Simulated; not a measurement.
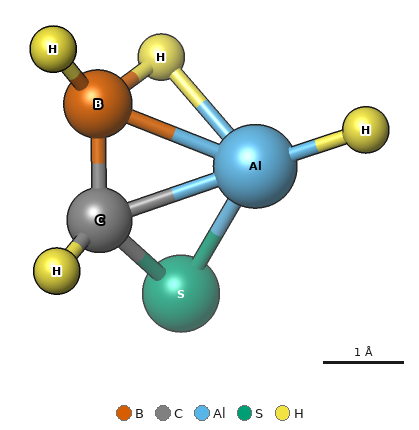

**Figure 1.** The structure as given in the input (ball-and-stick view, seen at a tilt). Sticks mark near contacts.

## Single-point calculation of CH₄AlBS

System: CH₄AlBS.
Method: RKS PBE0-D4/def2-TZVPP.

The geometry comes from this level: PBE0-D4/def2-TZVP.

## The input
```yaml
crystal:
  periodic: [false, false, false]
  atoms:
    - {symbol: B, position_ang: [0.031939, 0.797129, 0.632842]}
    - {symbol: C, position_ang: [-0.025830, -0.664619, 0.694150]}
    - {symbol: Al, position_ang: [-0.054850, -0.111202, -1.307299]}
    - {symbol: S, position_ang: [-1.120755, -1.693386, -0.346049]}
    - {symbol: H, position_ang: [0.758672, 1.548830, 1.200211]}
    - {symbol: H, position_ang: [-0.721586, 1.309682, -0.248159]}
    - {symbol: H, position_ang: [0.567331, 0.285165, -2.686796]}
    - {symbol: H, position_ang: [0.647909, -1.248393, 1.313783]}
basis:
  gaussian: {orbitals: def2-TZVPP}
hamiltonian: {xc: pbe0, dispersion: d4}
output: {orbitals: {seedname: orbitals}}
```

Run as:
```bash
dft run in.yaml --threads 2 --pin off --events-out ev --progress --plain --max-ram 4352MiB
```

## Log
```
Functional definition: PBE0
  name "PBE0"
  cite "Adamo & Barone, J. Chem. Phys. 110, 6158 (1999) doi:10.1063/1.478522"
  cite "Perdew, Burke & Ernzerhof, Phys. Rev. Lett. 77, 3865 (1996) doi:10.1103/PhysRevLett.77.3865"
  parent pbe
  parameter a = 0.25
  parameter kappa = 0.804
  parameter beta = 0.06672455060314922
  exchange = (1 - a)*pbe_x(kappa = kappa, mu = beta*pi^2/3) + a*exact_x
  correlation = pbe_c(beta = beta)
1200 factors; their error is unknown
mean field evaluation 1: about -19195.8625 eV, gradient 5.1e1 eV
mean field evaluation 2: about -19184.4439 eV, gradient 7.8e1 eV
mean field evaluation 4: about -19202.6402 eV, gradient 5.3e0 eV
mean field evaluation 8: about -19202.7342 eV, gradient 2.8e-1 eV
mean field evaluation 16: about -19202.7343 eV, gradient 3.5e-5 eV
mean field -19202.73430312 eV, -705.6874695589 hartree, gradient 3.5e-5 eV, S^2 0.000000; 0 other end points of the search recorded, 0 dependent functions left out
reference -19202.73433567 eV, -705.6874707549 hartree; 22, 22 occupied and 180, 180 virtual orbitals, 1200 factors
Total energy: -19202.89157775 eV, -705.6932492948 hartree
```

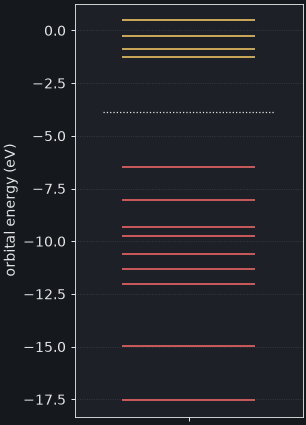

**Figure 2.** Orbital energies near the frontier; the dotted line parts filled from empty levels, and levels within 0.02 eV of each other stand side by side. Highest filled −6.47 eV, lowest empty −1.27 eV, 5.20 eV apart.

## Key numbers

- outcome: converged
- total energy: −19202.8916 eV
- mean-field energy: −19202.7343 eV
- dispersion energy: −0.1572 eV
- SCF solution under orbital rotations: stable
- HOMO: −6.47 eV
- LUMO: −1.27 eV
- hardware: 2 threads of Arm Neoverse V2, 23 GiB of memory available, shared host
- wall time: 3.2 s (CPU time 6.2 s)
- peak memory: 0.41 GiB
